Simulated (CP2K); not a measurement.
System: TiAl, space group P-6m2 (No. 187).

Structure:
```
Ti Al
1.0
     2.86726    0.00000    0.00000
    -1.43363    2.48312    0.00000
     0.00000    0.00000    4.67808
Ti Al
1 1
Direct
  0.00000 0.00000 0.00000
  0.33333 0.66667 0.50000
```

How it was computed, with CP2K 2026.2: DFT in Gaussian orbitals with a plane-wave density, no spin polarisation; energies at scaled volumes of the given cell, shape and fractions fixed, counted from the fit's minimum, third-order Birch-Murnaghan fit. Level: PBE.

k mesh 11×11×6; occupations Fermi–Dirac; smearing width 0.05 eV; potentials GTH PBE with UZH TZVP basis; density cutoff 6123 eV; program settings ngrids 4, basis sets Ti TZVP-MOLOPT-PBE-GTH-q12, basis sets Al TZVP-MOLOPT-PBE-GTH-q3, cutoff ry 450 Ry, rel cutoff ry 60 Ry.

Describe the result: the energy and pressure against volume. The volume takes the values 15.65, 15.99, 16.32, 16.65, 16.99, 17.32, 17.65 Å³/atom.

A third-order Birch–Murnaghan fit gives V0 = 16.70 Å³/atom, B0 = 105 GPa and B′ = 4.2. The energy is 23.82 meV/atom at volume 15.65 Å³/atom and 16.34 meV/atom at 17.65 Å³/atom; the lowest computed point is at volume 16.65 Å³/atom (0.00 meV/atom), in a single well. The pressure falls from 7.66 GPa at volume 15.65 Å³/atom to −5.23 GPa at 17.65 Å³/atom, and changes sign near 16.70 Å³/atom.

```csv
volume (Å³/atom),energy (meV/atom),pressure (GPa)
15.65,23.82,7.66
15.99,10.62,4.96
16.32,2.88,2.52
16.65,0.00,0.29
16.99,1.64,-1.73
17.32,7.17,-3.56
17.65,16.34,-5.23
```

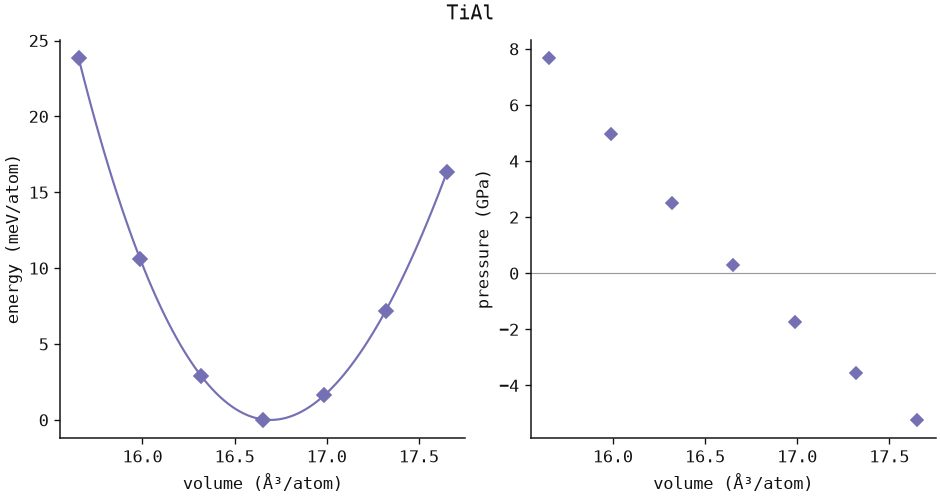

Limits of the calculation: shape and atomic fractions are frozen while scaling, which makes layered, chain and framework solids too stiff.

Timing: the PBE equation of state behind this (2 atoms in its input) took 5.8 min on one thread of AMD EPYC 9R45 (Zen 5). The host was shared, so the time is rough.
